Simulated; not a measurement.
# Which transitions make the dielectric constant of AgInTe₂?

AgInTe₂ in the tetragonal space group I4̄2d; a = 6.467 Å and c = 12.633 Å. The response was computed with r²SCAN, from independent transitions between the bands, on a mesh of 6 × 6 × 6 k-points, with Gaussian lines of 0.17 eV full width. The field points across the optic axis.

All transitions between bands add to the electrons' share of the dielectric constant, ε∞, each weighted by the inverse of its energy.

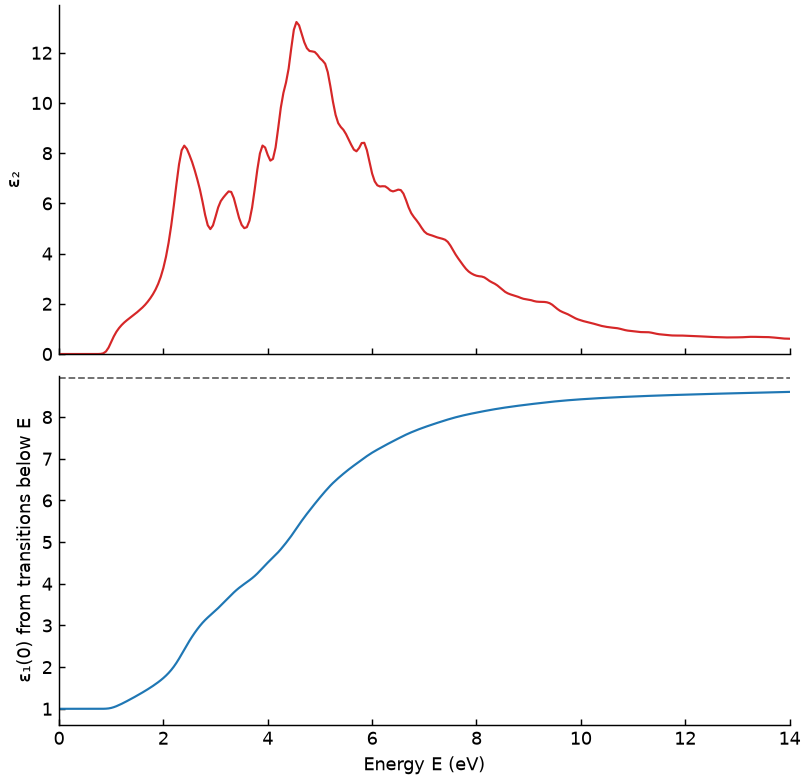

The lower curve adds up the transitions by ε₁(0) = 1 + (2/π) ∫ ε₂(E)/E dE, from zero to the energy on the axis. The dashed line marks where the run's own curve of ε₁ starts, 8.94. Half of what exceeds 1 is reached at 4.3 eV; transitions above 8 eV add 0.83. The integral ends at 8.60, so a small part comes from transitions beyond the plot. Weighted with E instead of 1/E, the same integral counts electrons: up to 14 eV it comes to 17.7 electrons for each AgInTe₂.

Without local fields ε∞ as a rule comes out larger than with them. Excitons are missing, so measured absorption is stronger near its onset. Two errors of the gap work against each other: r²SCAN as a rule makes it too small, and leaving out spin–orbit coupling, which is sizeable for Te and In, as a rule makes it too large.

Cost of the run (SCF and optical response, r2SCAN, InAgTe2, 8 atoms, k-mesh 5×5×5, cutoff 500 eV, dense mesh 6×6×6): 10 min of wall time on 4 threads of Arm Neoverse V2, shared host.
